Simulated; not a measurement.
## Run report: BH2BrO2, single-point calculation

System: BH2BrO2.
Method: RKS CAM-B3LYP-D4/def2-TZVPP.

The geometry comes from this level: PBE0-D4/def2-TZVP.

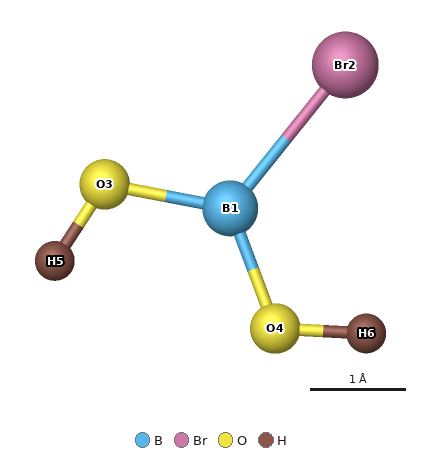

*The input geometry (ball-and-stick view, seen on its broad side; atoms are numbered from 1 in the order of the input).*

Bond lengths as drawn: B–Br 1.94 Å, B–O 1.35 Å and H–O 0.96 Å.

Summary

```csv
quantity,value
outcome,converged
total energy,−74857.3009 eV
mean-field energy,−74857.2092 eV
dispersion energy,−0.0917 eV
SCF solution under orbital rotations,stable
hardware,"4 threads of Intel Xeon @ 2.50GHz, 180 GiB of memory available, shared host"
wall time,5 s (CPU time 12 s)
peak memory,0.43 GiB
```

Input file
```yaml
crystal:
  periodic: [false, false, false]
  atoms:
    - {symbol: B, position_ang: [-0.044041, -0.775850, 0.265053]}
    - {symbol: Br, position_ang: [1.818294, -1.291021, 0.138450]}
    - {symbol: O, position_ang: [-0.869292, -1.156330, -0.728781]}
    - {symbol: O, position_ang: [-0.493820, -0.056930, 1.320923]}
    - {symbol: H, position_ang: [-1.772924, -0.857896, -0.584057]}
    - {symbol: H, position_ang: [0.187529, 0.153876, 1.963020]}
basis:
  gaussian: {orbitals: def2-TZVPP}
hamiltonian: {xc: {name: CAM-B3LYP}, dispersion: d4}
```

Run as:
```bash
dft run in.yaml --threads 4 --pin off --events-out ev --progress --plain --max-ram 9574MiB
```

What the program printed
```
Functional definition: CAM-B3LYP
  name "CAM-B3LYP"
  cite "Yanai, Tew & Handy, Chem. Phys. Lett. 393, 51 (2004) doi:10.1016/j.cplett.2004.06.011"
  cite "Iikura, Tsuneda, Yanai & Hirao, J. Chem. Phys. 115, 3540 (2001) doi:10.1063/1.1383587"
  cite "Becke, Phys. Rev. A 38, 3098 (1988) doi:10.1103/PhysRevA.38.3098"
  cite "Lee, Yang & Parr, Phys. Rev. B 37, 785 (1988) doi:10.1103/PhysRevB.37.785"
  cite "Vosko, Wilk & Nusair, Can. J. Phys. 58, 1200 (1980) doi:10.1139/p80-159"
  parameter alpha = 0.19
  parameter beta = 0.46
  parameter omega = 0.33/bohr
  parameter ac = 0.81
  # Exact exchange under (alpha + beta erf(omega r))/r, Becke's under what is left of 1/r.
  exchange = (1 - alpha - beta)*b88_x + beta*b88_x_sr(omega) + alpha*exact_x + beta*exact_x_lr(omega)
  correlation = (1 - ac)*vwn5_c + ac*lyp_c
1002 factors; their error is unknown
213 factors; integrals over basis functions are off by at most 3.4e-5 eV
mean field evaluation 1: about -74850.3245 eV, gradient 6.6e1 eV
mean field evaluation 2: about -74846.3954 eV, gradient 8.3e1 eV
mean field evaluation 4: about -74856.8708 eV, gradient 1.2e0 eV
mean field evaluation 8: about -74856.8743 eV, gradient 5.7e-2 eV
mean field evaluation 16: about -74857.2091 eV, gradient 2.9e-5 eV
mean field -74857.20908842 eV, -2750.9516939609 hartree, gradient 2.9e-5 eV, S^2 0.000000; 0 other end points of the search recorded, 0 dependent functions left out
reference -74857.20919368 eV, -2750.9516978290 hartree; 29, 29 occupied and 140, 140 virtual orbitals, 1002 factors
Total energy: -74857.30088706 eV, -2750.9550674984 hartree
```
